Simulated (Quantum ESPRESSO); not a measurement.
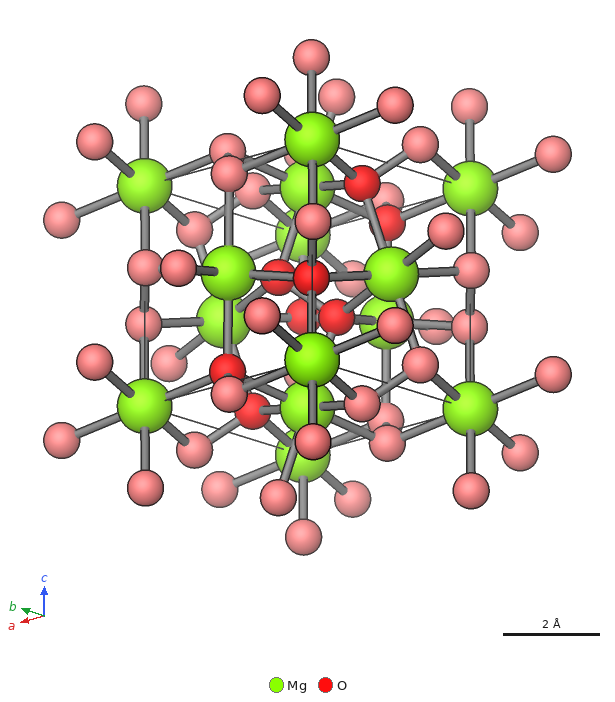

Fig. 1: The structure as given in the input (ball-and-stick view of the cell of the calculation, seen at an oblique angle; neighbours outside the cell are drawn fainter). Near neighbours in the crystal (not all of them lie inside the picture): Mg has 6 O at 2.07 Å; O has 3 Mg at 2.07 Å and 1 O at 1.50 Å.

Run report: MgO$_{2}$, band-structure run (part 1 of 2)

- system: MgO$_{2}$ (Pa-3, 12 atoms in the cell)
- method: Kohn-Sham DFT of a periodic cell, PBE, SG15 PBE 1.2, no spin polarisation (Quantum ESPRESSO 7.5)

The structure derives from a Materials Project entry.

Input
```
&CONTROL
  calculation = 'scf'
  prefix = 'pwscf'
  outdir = './tmp'
  pseudo_dir = './pseudo'
  tprnfor = .true.
  tstress = .true.
  disk_io = 'low'
/
&SYSTEM
  ibrav = 0
  nat = 12
  ntyp = 2
  ecutwfc = 70
  nbnd = 57
  occupations = 'smearing'
  smearing = 'fd'
  degauss = 0.00367493
/
&ELECTRONS
  conv_thr = 2.4d-09
  electron_maxstep = 120
  mixing_beta = 0.5
/
ATOMIC_SPECIES
Mg    24.3050 Mg_ONCV_PBE-1.2.upf
O     15.9990 O_ONCV_PBE-1.2.upf
CELL_PARAMETERS bohr
   9.1247551303    0.0000000000    0.0000000000
   0.0000000000    9.1247551303    0.0000000000
   0.0000000000    0.0000000000    9.1247551303
ATOMIC_POSITIONS bohr
Mg     0.0000000000    0.0000000000    0.0000000000
Mg     4.5623775651    0.0000000000    4.5623775651
Mg     4.5623775651    4.5623775651    0.0000000000
Mg     0.0000000000    4.5623775651    4.5623775651
O      5.3783536828    8.3087790126    0.8159761177
O      8.3087790126    0.8159761177    5.3783536828
O      0.8159761177    5.3783536828    8.3087790126
O      3.7464014475    3.7464014475    3.7464014475
O      5.3783536828    5.3783536828    5.3783536828
O      8.3087790126    3.7464014475    0.8159761177
O      0.8159761177    8.3087790126    3.7464014475
O      3.7464014475    0.8159761177    8.3087790126
K_POINTS automatic
6 6 6 0 0 0
```

File bands.in
```
&CONTROL
  calculation = 'bands'
  prefix = 'pwscf'
  outdir = './tmp'
  pseudo_dir = './pseudo'
  disk_io = 'low'
  verbosity = 'high'
/
&SYSTEM
  ibrav = 0
  nat = 12
  ntyp = 2
  ecutwfc = 70
  nbnd = 57
  occupations = 'smearing'
  smearing = 'fd'
  degauss = 0.00367493
/
&ELECTRONS
  conv_thr = 1d-08
  electron_maxstep = 120
  mixing_beta = 0.5
  diago_full_acc = .true.
/
ATOMIC_SPECIES
Mg    24.3050 Mg_ONCV_PBE-1.2.upf
O     15.9990 O_ONCV_PBE-1.2.upf
CELL_PARAMETERS bohr
   9.1247551303    0.0000000000    0.0000000000
   0.0000000000    9.1247551303    0.0000000000
   0.0000000000    0.0000000000    9.1247551303
ATOMIC_POSITIONS bohr
Mg     0.0000000000    0.0000000000    0.0000000000
Mg     4.5623775651    0.0000000000    4.5623775651
Mg     4.5623775651    4.5623775651    0.0000000000
Mg     0.0000000000    4.5623775651    4.5623775651
O      5.3783536828    8.3087790126    0.8159761177
O      8.3087790126    0.8159761177    5.3783536828
O      0.8159761177    5.3783536828    8.3087790126
O      3.7464014475    3.7464014475    3.7464014475
O      5.3783536828    5.3783536828    5.3783536828
O      8.3087790126    3.7464014475    0.8159761177
O      0.8159761177    8.3087790126    3.7464014475
O      3.7464014475    0.8159761177    8.3087790126
K_POINTS crystal
60
 0.0000000000  0.0000000000  0.0000000000 1
 0.0000000000  0.0714285714  0.0000000000 1
 0.0000000000  0.1428571429  0.0000000000 1
 0.0000000000  0.2142857143  0.0000000000 1
 0.0000000000  0.2857142857  0.0000000000 1
 0.0000000000  0.3571428571  0.0000000000 1
 0.0000000000  0.4285714286  0.0000000000 1
 0.0000000000  0.5000000000  0.0000000000 1
 0.0714285714  0.5000000000  0.0000000000 1
 0.1428571429  0.5000000000  0.0000000000 1
 0.2142857143  0.5000000000  0.0000000000 1
 0.2857142857  0.5000000000  0.0000000000 1
 0.3571428571  0.5000000000  0.0000000000 1
 0.4285714286  0.5000000000  0.0000000000 1
 0.5000000000  0.5000000000  0.0000000000 1
 0.4545454545  0.4545454545  0.0000000000 1
 0.4090909091  0.4090909091  0.0000000000 1
 0.3636363636  0.3636363636  0.0000000000 1
 0.3181818182  0.3181818182  0.0000000000 1
 0.2727272727  0.2727272727  0.0000000000 1
 0.2272727273  0.2272727273  0.0000000000 1
 0.1818181818  0.1818181818  0.0000000000 1
 0.1363636364  0.1363636364  0.0000000000 1
 0.0909090909  0.0909090909  0.0000000000 1
 0.0454545455  0.0454545455  0.0000000000 1
 0.0000000000  0.0000000000  0.0000000000 1
 0.0357142857  0.0357142857  0.0357142857 1
 0.0714285714  0.0714285714  0.0714285714 1
 0.1071428571  0.1071428571  0.1071428571 1
 0.1428571429  0.1428571429  0.1428571429 1
 0.1785714286  0.1785714286  0.1785714286 1
 0.2142857143  0.2142857143  0.2142857143 1
 0.2500000000  0.2500000000  0.2500000000 1
 0.2857142857  0.2857142857  0.2857142857 1
 0.3214285714  0.3214285714  0.3214285714 1
 0.3571428571  0.3571428571  0.3571428571 1
 0.3928571429  0.3928571429  0.3928571429 1
 0.4285714286  0.4285714286  0.4285714286 1
 0.4642857143  0.4642857143  0.4642857143 1
 0.5000000000  0.5000000000  0.5000000000 1
 0.4545454545  0.5000000000  0.4545454545 1
 0.4090909091  0.5000000000  0.4090909091 1
 0.3636363636  0.5000000000  0.3636363636 1
 0.3181818182  0.5000000000  0.3181818182 1
 0.2727272727  0.5000000000  0.2727272727 1
 0.2272727273  0.5000000000  0.2272727273 1
 0.1818181818  0.5000000000  0.1818181818 1
 0.1363636364  0.5000000000  0.1363636364 1
 0.0909090909  0.5000000000  0.0909090909 1
 0.0454545455  0.5000000000  0.0454545455 1
 0.0000000000  0.5000000000  0.0000000000 1
 0.5000000000  0.5000000000  0.0000000000 1
 0.5000000000  0.5000000000  0.0625000000 1
 0.5000000000  0.5000000000  0.1250000000 1
 0.5000000000  0.5000000000  0.1875000000 1
 0.5000000000  0.5000000000  0.2500000000 1
 0.5000000000  0.5000000000  0.3125000000 1
 0.5000000000  0.5000000000  0.3750000000 1
 0.5000000000  0.5000000000  0.4375000000 1
 0.5000000000  0.5000000000  0.5000000000 1
```

Hardware: 2 threads of Arm Neoverse V1, 24 GiB of memory available, shared host.

Launch command:
```bash
OMP_NUM_THREADS=1 mpirun -n 2 pw.x -nk 2 -in pw.in > pw.out
OMP_NUM_THREADS=1 mpirun -n 2 pw.x -nk 2 -in bands.in > bands.out
```

Log
```
This program is part of the open-source Quantum ESPRESSO suite
     for quantum simulation of materials; please cite
         "P. Giannozzi et al., J. Phys.:Condens. Matter 21 395502 (2009);
         "P. Giannozzi et al., J. Phys.:Condens. Matter 29 465901 (2017);
         "P. Giannozzi et al., J. Chem. Phys. 152 154105 (2020);
          URL
     in publications or presentations arising from this work. More details at

     Message from routine setup:
     using ibrav=0 with symmetry is DISCOURAGED, use correct ibrav instead

     K-points division:     npool     =       2
     Subspace diagonalization in iterative solution of the eigenvalue problem:
     a serial algorithm will be used

     G-vector sticks info
     --------------------
     sticks:   dense  smooth     PW     G-vecs:    dense   smooth      PW
     Sum        1861    1861    529                60245    60245    9171

     Using Slab Decomposition

     bravais-lattice index     =            0
     lattice parameter (alat)  =       9.1248  a.u.
     unit-cell volume          =     759.7377 (a.u.)^3
     number of atoms/cell      =           12
     number of atomic types    =            2
     number of electrons       =        88.00
     number of Kohn-Sham states=           57
     kinetic-energy cutoff     =      70.0000  Ry
     charge density cutoff     =     280.0000  Ry
     scf convergence threshold =      2.4E-09
     mixing beta               =       0.5000
     number of iterations used =            8  plain     mixing
     Exchange-correlation= PBE
                           (   1   4   3   4   0   0   0)

     celldm(1)=   9.124755  celldm(2)=   0.000000  celldm(3)=   0.000000
     celldm(4)=   0.000000  celldm(5)=   0.000000  celldm(6)=   0.000000

     crystal axes: (cart. coord. in units of alat)
               a(1) = (   1.000000   0.000000   0.000000 )
               a(2) = (   0.000000   1.000000   0.000000 )
               a(3) = (   0.000000   0.000000   1.000000 )

     reciprocal axes: (cart. coord. in units 2 pi/alat)
               b(1) = (  1.000000  0.000000  0.000000 )
               b(2) = (  0.000000  1.000000  0.000000 )
               b(3) = (  0.000000  0.000000  1.000000 )

     PseudoPot. # 1 for Mg read from file:
     Mg_ONCV_PBE-1.2.upf
     Pseudo is Norm-conserving, Zval = 10.0
     Generated using ONCVPSP code by D. R. Hamann
     Using radial grid of  602 points,  4 beta functions with:
                l(1) =   0
                l(2) =   0
                l(3) =   1
                l(4) =   1

     PseudoPot. # 2 for O  read from file:
     O_ONCV_PBE-1.2.upf
     Pseudo is Norm-conserving, Zval =  6.0
     Generated using ONCVPSP code by D. R. Hamann
     Using radial grid of  602 points,  4 beta functions with:
                l(1) =   0
                l(2) =   0
                l(3) =   1
                l(4) =   1

     atomic species   valence    mass     pseudopotential
     Mg               10.00    24.30500     Mg( 1.00)
     O                 6.00    15.99900     O ( 1.00)

     24 Sym. Ops., with inversion, found (18 have fractional translation)

   Cartesian axes

     site n.     atom                  positions (alat units)
         1        Mg     tau(   1) = (   0.0000000   0.0000000   0.0000000  )
         2        Mg     tau(   2) = (   0.5000000   0.0000000   0.5000000  )
         3        Mg     tau(   3) = (   0.5000000   0.5000000   0.0000000  )
         4        Mg     tau(   4) = (   0.0000000   0.5000000   0.5000000  )
         5        O      tau(   5) = (   0.5894244   0.9105756   0.0894244  )
         6        O      tau(   6) = (   0.9105756   0.0894244   0.5894244  )
         7        O      tau(   7) = (   0.0894244   0.5894244   0.9105756  )
         8        O      tau(   8) = (   0.4105756   0.4105756   0.4105756  )
         9        O      tau(   9) = (   0.5894244   0.5894244   0.5894244  )
        10        O      tau(  10) = (   0.9105756   0.4105756   0.0894244  )
        11        O      tau(  11) = (   0.0894244   0.9105756   0.4105756  )
        12        O      tau(  12) = (   0.4105756   0.0894244   0.9105756  )

     number of k points=    24  Fermi-Dirac smearing, width (Ry)=  0.0037
                       cart. coord. in units 2pi/alat
        k(    1) = (   0.0000000   0.0000000   0.0000000), wk =   0.0092593
        k(    2) = (   0.0000000   0.0000000   0.1666667), wk =   0.0555556
        k(    3) = (   0.0000000   0.0000000   0.3333333), wk =   0.0555556
        k(    4) = (   0.0000000   0.0000000  -0.5000000), wk =   0.0277778
        k(    5) = (   0.0000000   0.1666667   0.1666667), wk =   0.1111111
        k(    6) = (   0.0000000   0.1666667   0.3333333), wk =   0.1111111
        k(    7) = (   0.0000000   0.1666667  -0.5000000), wk =   0.0555556
        k(    8) = (   0.0000000   0.3333333   0.3333333), wk =   0.1111111
        k(    9) = (   0.0000000   0.3333333  -0.5000000), wk =   0.0555556
        k(   10) = (   0.0000000  -0.5000000  -0.5000000), wk =   0.0277778
        k(   11) = (   0.1666667   0.1666667   0.1666667), wk =   0.0740741
        k(   12) = (   0.1666667   0.1666667   0.3333333), wk =   0.2222222
        k(   13) = (   0.1666667   0.1666667  -0.5000000), wk =   0.1111111
        k(   14) = (   0.1666667   0.3333333   0.3333333), wk =   0.2222222
        k(   15) = (   0.1666667   0.3333333  -0.5000000), wk =   0.1111111
        k(   16) = (   0.1666667  -0.5000000  -0.5000000), wk =   0.0555556
        k(   17) = (   0.3333333   0.3333333   0.3333333), wk =   0.0740741
        k(   18) = (   0.3333333   0.3333333  -0.5000000), wk =   0.1111111
        k(   19) = (   0.3333333  -0.5000000  -0.5000000), wk =   0.0555556
        k(   20) = (  -0.5000000  -0.5000000  -0.5000000), wk =   0.0092593
        k(   21) = (   0.0000000   0.3333333   0.1666667), wk =   0.1111111
        k(   22) = (   0.0000000  -0.5000000   0.1666667), wk =   0.0555556
        k(   23) = (   0.0000000  -0.5000000   0.3333333), wk =   0.0555556
        k(   24) = (  -0.1666667  -0.5000000   0.3333333), wk =   0.1111111

     Dense  grid:    60245 G-vectors     FFT dimensions: (  50,  50,  50)

     Initial potential from superposition of free atoms

     starting charge      87.7308, renormalised to      88.0000
     Starting wfcs are random

     Self-consistent Calculation

     iteration #  1     ecut=    70.00 Ry     beta= 0.50
     Davidson diagonalization with overlap
     ethr =  1.00E-02,  avg # of iterations = 10.3

     total energy              =    -690.32748195 Ry
     estimated scf accuracy    <       1.08965460 Ry

     iteration #  2     ecut=    70.00 Ry     beta= 0.50
     Davidson diagonalization with overlap
     ethr =  1.24E-03,  avg # of iterations =  2.0

     total energy              =    -690.48680948 Ry
     estimated scf accuracy    <       0.08554487 Ry

     iteration #  3     ecut=    70.00 Ry     beta= 0.50
     Davidson diagonalization with overlap
     ethr =  9.72E-05,  avg # of iterations =  2.1

     total energy              =    -690.49113646 Ry
     estimated scf accuracy    <       0.01463522 Ry

     iteration #  4     ecut=    70.00 Ry     beta= 0.50
     Davidson diagonalization with overlap
     ethr =  1.66E-05,  avg # of iterations =  6.4

     total energy              =    -690.49186679 Ry
     estimated scf accuracy    <       0.00042475 Ry

     iteration #  5     ecut=    70.00 Ry     beta= 0.50
     Davidson diagonalization with overlap
     ethr =  4.83E-07,  avg # of iterations =  5.4

     total energy              =    -690.49191976 Ry
     estimated scf accuracy    <       0.00001363 Ry

     iteration #  6     ecut=    70.00 Ry     beta= 0.50
     Davidson diagonalization with overlap
     ethr =  1.55E-08,  avg # of iterations =  2.0

     total energy              =    -690.49192242 Ry
     estimated scf accuracy    <       0.00000208 Ry

     iteration #  7     ecut=    70.00 Ry     beta= 0.50
     Davidson diagonalization with overlap
     ethr =  2.36E-09,  avg # of iterations =  2.0

     total energy              =    -690.49192278 Ry
     estimated scf accuracy    <       0.00000004 Ry

     iteration #  8     ecut=    70.00 Ry     beta= 0.50
     Davidson diagonalization with overlap
     ethr =  4.36E-11,  avg # of iterations =  2.0

     End of self-consistent calculation

          k = 0.0000 0.0000 0.0000 (  7497 PWs)   bands (ev):

   -65.2692 -65.2671 -65.2671 -65.2671 -32.0831 -32.0831 -32.0831 -32.0760
   -32.0708 -32.0708 -32.0708 -32.0683 -32.0683 -32.0624 -32.0624 -32.0624
   -13.6261 -12.8251 -12.8251 -12.8251  -7.2195  -7.2195  -7.2195  -6.7981
     1.5954   1.9754   1.9754   1.9754   2.3529   2.3529   2.3529   3.2574
     3.2574   4.2594   4.2594   4.2594   5.5514   5.5514   5.5514   6.9970
     6.9970   6.9970   7.4853   7.4853  12.0401  12.0484  12.0484  12.0484
    14.0916  18.5168  18.5168  18.5168  19.3233  19.3233  19.3233  20.1059
    20.1059

          k = 0.0000 0.0000 0.1667 (  7488 PWs)   bands (ev):

   -65.2689 -65.2674 -65.2671 -65.2671 -32.0823 -32.0823 -32.0819 -32.0759
   -32.0716 -32.0710 -32.0703 -32.0690 -32.0681 -32.0639 -32.0630 -32.0629
   -13.5731 -12.8793 -12.8188 -12.8188  -7.2196  -7.2180  -7.2009  -6.8371
     1.4604   1.6127   1.8356   1.9141   2.5007   2.5085   2.8010   3.1199
     3.3376   4.0721   4.1135   4.2636   5.7025   5.7753   5.8060   6.9724
     6.9871   7.0725   7.3943   7.4771  11.8100  11.9395  12.0088  12.0193
    14.5114  18.2402  18.4605  18.5635  19.1051  19.2079  19.3960  20.0734
    20.2504

          k = 0.0000 0.0000 0.3333 (  7480 PWs)   bands (ev):

   -65.2685 -65.2677 -65.2671 -65.2671 -32.0802 -32.0800 -32.0784 -32.0760
   -32.0739 -32.0714 -32.0706 -32.0693 -32.0675 -32.0673 -32.0645 -32.0643
   -13.4281 -13.0270 -12.8066 -12.8064  -7.2185  -7.2157  -7.1435  -6.9346
     1.2475   1.2795   1.6932   1.7863   2.6963   2.8160   2.9061   3.3112
     3.4854   3.7868   3.8222   4.2012   6.1038   6.2234   6.2639   6.8922
     6.9132   7.0997   7.2290   7.4433  11.5158  11.6928  11.9357  11.9621
    15.3812  17.3798  18.3078  18.4484  19.0265  19.4825  19.7131  19.9731
    20.2343

          k = 0.0000 0.0000-0.5000 (  7528 PWs)   bands (ev):
```

Cost: the PBE band structure behind this (12 atoms in its input) took 5.6 min (wall time) on 2 MPI ranks of Arm Neoverse V1. The machine was shared with other jobs, which can slow a run.
